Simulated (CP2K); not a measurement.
# C2H2F2 (vinylidene fluoride) at BLYP-D3(BJ)/DZVP-MOLOPT-SR-GTH (core potential)

What is the vertical ionisation energy of C2H2F2 (vinylidene fluoride) at BLYP-D3(BJ)/DZVP-MOLOPT-SR-GTH (core potential)? 

The results are computed with CP2K 2026.2.

1 further run of the same task is left out (set aside as unsound or not needed).

**Measured values to compare with.**

NIST CCCBDB quotes, for the gas: dipole moment 1.38 D.

How close the calculation comes is told below.

## 1. The molecule

C2H2F2: 6 atoms, total charge 0, spin state singlet. SMILES: `C=C(F)F`. Geometry: relaxed at PBE0-D4/def2-TZVP.

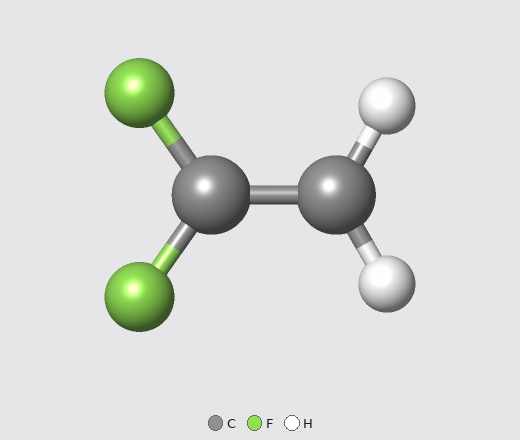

Viewed from a chosen angle; carbon grey, fluorine green, hydrogen white.

## 2. The energy at BLYP-D3(BJ)/DZVP-MOLOPT-SR-GTH (core potential)

The input, job.inp:

```
&FORCE_EVAL
 METHOD Quickstep
 &DFT
  BASIS_SET_FILE_NAME BASIS_MOLOPT
  POTENTIAL_FILE_NAME GTH_POTENTIALS
  CHARGE 0
  MULTIPLICITY 1
  &QS
   METHOD GPW
   EPS_DEFAULT 1.0E-10
  &END QS
  &MGRID
   CUTOFF 400
   REL_CUTOFF 50
   NGRIDS 4
  &END MGRID
  &POISSON
   PERIODIC NONE
   POISSON_SOLVER MULTIPOLE
  &END POISSON
  &SCF
   SCF_GUESS ATOMIC
   EPS_SCF 1.0E-06
   MAX_SCF 80
   ADDED_MOS 3
   &DIAGONALIZATION
    ALGORITHM STANDARD
   &END DIAGONALIZATION
   &MIXING
    METHOD PULAY_MIXING
    ALPHA 0.2
    NBUFFER 8
   &END MIXING
  &END SCF
  &XC
   &XC_FUNCTIONAL BLYP
   &END XC_FUNCTIONAL
   &VDW_POTENTIAL
    POTENTIAL_TYPE PAIR_POTENTIAL
    &PAIR_POTENTIAL
     TYPE DFTD3(BJ)
     PARAMETER_FILE_NAME dftd3.dat
     REFERENCE_FUNCTIONAL BLYP
     R_CUTOFF 15
    &END PAIR_POTENTIAL
   &END VDW_POTENTIAL
  &END XC
  &PRINT
   &MOMENTS
    PERIODIC F
    REFERENCE COM
    MAX_MOMENT 1
   &END MOMENTS
   &MO ON
    ENERGIES T
    OCCUPATION_NUMBERS T
    NDIGITS 6
    &EACH
     QS_SCF 0
    &END EACH
    ADD_LAST NUMERIC
   &END MO
   &HIRSHFELD OFF
   &END HIRSHFELD
  &END PRINT
 &END DFT
 &SUBSYS
  &CELL
   ABC [angstrom] 8.7 9.7 10.1
   PERIODIC NONE
  &END CELL
  &COORD
   C      4.177300     5.389650     4.446000
   C      4.398200     4.524050     5.410500
   F      3.838300     4.555050     6.598000
   F      5.212400     3.496550     5.333400
   H      4.687400     5.279250     3.502000
   H      3.487600     6.203450     4.606200
  &END COORD
  &KIND C
   BASIS_SET DZVP-MOLOPT-SR-GTH-q4
   POTENTIAL GTH-BLYP-q4
  &END KIND
  &KIND F
   BASIS_SET DZVP-MOLOPT-SR-GTH-q7
   POTENTIAL GTH-BLYP-q7
  &END KIND
  &KIND H
   BASIS_SET DZVP-MOLOPT-SR-GTH-q1
   POTENTIAL GTH-BLYP-q1
  &END KIND
 &END SUBSYS
&END FORCE_EVAL
&GLOBAL
 PROJECT job
 RUN_TYPE ENERGY
 PRINT_LEVEL MEDIUM
&END GLOBAL
```

The run is started by

```bash
$ OMP_NUM_THREADS=1 cp2k.psmp -i job.inp -o job.out
```

Output:

```text
CP2K| version string:                                       CP2K version 2026.2
[...]
 GLOBAL| Method name                                                        CP2K
[...]
 GLOBAL| Run type                                                         ENERGY
[...]
 DFT| Spin restricted Kohn-Sham (RKS) calculation                            RKS
 DFT| Multiplicity                                                             1
[...]
 DFT| Charge                                                                   0
[...]
 FUNCTIONAL| BECKE88:
 FUNCTIONAL| LYP:
[...]
 QS| Method:                                                                 GPW
[...]
 QS| Density cutoff [a.u.]:                                                200.0
[...]
 QS| Relative density cutoff [a.u.]:                                        25.0
[...]
                             - Atoms:                                          6
[...]
                             - Spherical basis functions:                     62
[...]
 Number of electrons:                                                         24
[...]
     1 NoMix/Diag. 0.20E+00    1.2     1.00944049       -60.6585292957 -6.07E+01
[...]
    54 Pulay/Diag. 0.20E+00    1.9     0.00000049       -60.9754547747  4.09E-06
  *** SCF run converged in    54 steps ***
[...]
  Overlap energy of the core charge distribution:               0.00000214906742
  Self energy of the core charge distribution:               -158.80309576112359
  Core Hamiltonian energy:                                     45.80008320100717
  Hartree energy:                                              65.48440594750883
  Exchange-correlation energy:                                -13.45128826907139
  Dispersion energy:                                           -0.00556204210888
  Total energy:                                               -60.97545477472043
[...]
                     Mulliken Population Analysis
 #  Atom  Element  Kind  Atomic population                           Net charge
       1     C        1          4.116030                             -0.116030
       2     C        1          3.701592                              0.298408
       3     F        2          7.140202                             -0.140202
       4     F        2          7.139245                             -0.139245
       5     H        3          0.952022                              0.047978
       6     H        3          0.950909                              0.049091
 # Total charge                             24.000000                 -0.000000
[...]
  Dipole moment [Debye]
    X= -0.2022434E+00 Y=  0.7758119E+00 Z= -0.8690699E+00  Total=      1.1823997
 ENERGY| Total FORCE_EVAL ( QS ) energy [hartree]            -60.975454774720426
[...]
```

Wall time 93 s (1 thread of Intel Xeon Platinum 8259CL at 2.50GHz (Skylake/Cascade Lake), shared host); peak memory 1.2 GiB.

## 3. The doublet cation at the same level

The input, molecule.inp:

```
&GLOBAL
    PROJECT_NAME molecule
    RUN_TYPE ENERGY
    PRINT_LEVEL MEDIUM
&END

&FORCE_EVAL
    METHOD QUICKSTEP
    &DFT
        BASIS_SET_FILE_NAME BASIS_MOLOPT
        POTENTIAL_FILE_NAME GTH_POTENTIALS
        CHARGE 1
        MULTIPLICITY 2
        UNRESTRICTED_KOHN_SHAM T
        &QS
            METHOD GPW
            EPS_DEFAULT 1.0E-10
        &END
        # plane-wave cutoff in Ry
        &MGRID
            CUTOFF 400
            REL_CUTOFF 50
            NGRIDS 4
        &END
        &POISSON
            PERIODIC NONE
            POISSON_SOLVER MULTIPOLE
        &END
        # self-consistent field
        &SCF
            SCF_GUESS ATOMIC
            EPS_SCF 1.0E-06
            MAX_SCF 40
            &OT ON
                MINIMIZER DIIS
                PRECONDITIONER FULL_ALL
            &END
            &OUTER_SCF
                EPS_SCF 1.0E-06
                MAX_SCF 8
            &END
        &END
        &XC
            &XC_FUNCTIONAL BLYP
            &END
            &VDW_POTENTIAL
                POTENTIAL_TYPE PAIR_POTENTIAL
                &PAIR_POTENTIAL
                    TYPE DFTD3(BJ)
                    PARAMETER_FILE_NAME dftd3.dat
                    REFERENCE_FUNCTIONAL BLYP
                    R_CUTOFF 15
                &END
            &END
        &END
        &PRINT
            &MOMENTS
                PERIODIC F
                REFERENCE COM
                MAX_MOMENT 1
            &END
            &MO_CUBES
                NLUMO 3
                NHOMO -1
                WRITE_CUBE F
            &END
            &HIRSHFELD OFF
            &END
        &END
    &END
    &SUBSYS
        # vacuum box
        &CELL
            ABC [angstrom] 8.7 9.7 10.1
            PERIODIC NONE
        &END
        &COORD
            C     -0.115900     0.471000    -0.544400
            C      0.105000    -0.394600     0.420100
            F     -0.454900    -0.363600     1.607600
            F      0.919200    -1.422100     0.343000
            H      0.394200     0.360600    -1.488400
            H     -0.805600     1.284800    -0.384200
        &END
        &TOPOLOGY
            &CENTER_COORDINATES
            &END
        &END
        &KIND C
            BASIS_SET DZVP-MOLOPT-SR-GTH-q4
            POTENTIAL GTH-BLYP-q4
        &END
        &KIND F
            BASIS_SET DZVP-MOLOPT-SR-GTH-q7
            POTENTIAL GTH-BLYP-q7
        &END
        &KIND H
            BASIS_SET DZVP-MOLOPT-SR-GTH-q1
            POTENTIAL GTH-BLYP-q1
        &END
    &END
&END
```

The run is started by

```bash
$ OMP_NUM_THREADS=1 cp2k.psmp -i molecule.inp > molecule.out 2>&1
```

Output, cut to the lines that bear on the results:

```text
CP2K| version string:                                       CP2K version 2026.2
[...]
 GLOBAL| Method name                                                        CP2K
[...]
 GLOBAL| Run type                                                         ENERGY
[...]
 DFT| Spin unrestricted (spin-polarized) Kohn-Sham calculation               UKS
 DFT| Multiplicity                                                             2
[...]
 DFT| Charge                                                                   1
[...]
 FUNCTIONAL| BECKE88:
 FUNCTIONAL| LYP:
[...]
 QS| Method:                                                                 GPW
[...]
 QS| Density cutoff [a.u.]:                                                200.0
[...]
 QS| Relative density cutoff [a.u.]:                                        25.0
[...]
                             - Atoms:                                          6
[...]
                             - Spherical basis functions:                     62
[...]
 Number of electrons:                                                         12
[...]
     1 OT DIIS     0.15E+00    3.2     0.14461522       -57.1552164037 -5.72E+01
[...]
    39 OT DIIS     0.15E+00    2.6     0.00000087       -60.6024656199 -6.26E-10
  *** SCF run converged in    39 steps ***
[...]
  Overlap energy of the core charge distribution:               0.00000214906742
  Self energy of the core charge distribution:               -158.80309576112359
  Core Hamiltonian energy:                                     45.23033425494090
  Hartree energy:                                              66.05618123001376
  Exchange-correlation energy:                                -13.08032545064746
  Dispersion energy:                                           -0.00556204210888
  Total energy:                                               -60.60246561985785
[...]
                     Mulliken Population Analysis
 #  Atom  Element  Kind  Atomic population (alpha,beta) Net charge  Spin moment
       1     C        1         2.208318     1.581948     0.209734     0.626370
       2     C        1         1.876803     1.649614     0.473583     0.227190
       3     F        2         3.522904     3.430869     0.046226     0.092035
[...]
  Dipole moment [Debye]
    X= -0.7454959E+00 Y=  0.2894076E+01 Z= -0.3224675E+01  Total=      4.3965857
[...]
 HOMO - LUMO gap [eV] :    3.434933
 ENERGY| Total FORCE_EVAL ( QS ) energy [hartree]            -60.602465619857846
[...]
```

Wall time 2 min (1 thread of Intel Xeon Platinum 8259CL at 2.50GHz (Skylake/Cascade Lake), shared host); peak memory 0.95 GiB.

## 4. Results

At BLYP-D3(BJ)/DZVP-MOLOPT-SR-GTH (core potential):

| quantity | value |
| --- | --- |
| singlet C2H2F2: total energy | -60.97545 Eh |
| singlet C2H2F2: dipole moment | 1.18 D |
| singlet C2H2F2: HOMO energy | -6.26 eV |
| singlet C2H2F2: LUMO energy | -0.32 eV |
| singlet C2H2F2: HOMO–LUMO gap | 5.94 eV |
| singlet C2H2F2: dispersion energy | -14.60 kJ/mol |
| doublet cation: total energy | -60.60247 Eh |
| doublet cation: HOMO energy (highest over α and β) | -15.61 eV |
| doublet cation: LUMO energy (lowest over α and β) | -14.00 eV |
| doublet cation: dispersion energy | -14.60 kJ/mol |
| doublet cation: ⟨S²⟩ | 0.752 |
| vertical ionisation energy (to the doublet cation) | 10.150 eV |

In words: The vertical ionisation energy comes to 10.15 eV (234 kcal/mol). −ε(HOMO) before ionisation, 6.26 eV, is 3.89 eV below this ionisation energy. At BLYP-D3(BJ)/DZVP-MOLOPT-SR-GTH: Experiment gives 1.38 D for the dipole moment (NIST CCCBDB), so the computed value is 0.20 D (14 %) too low.
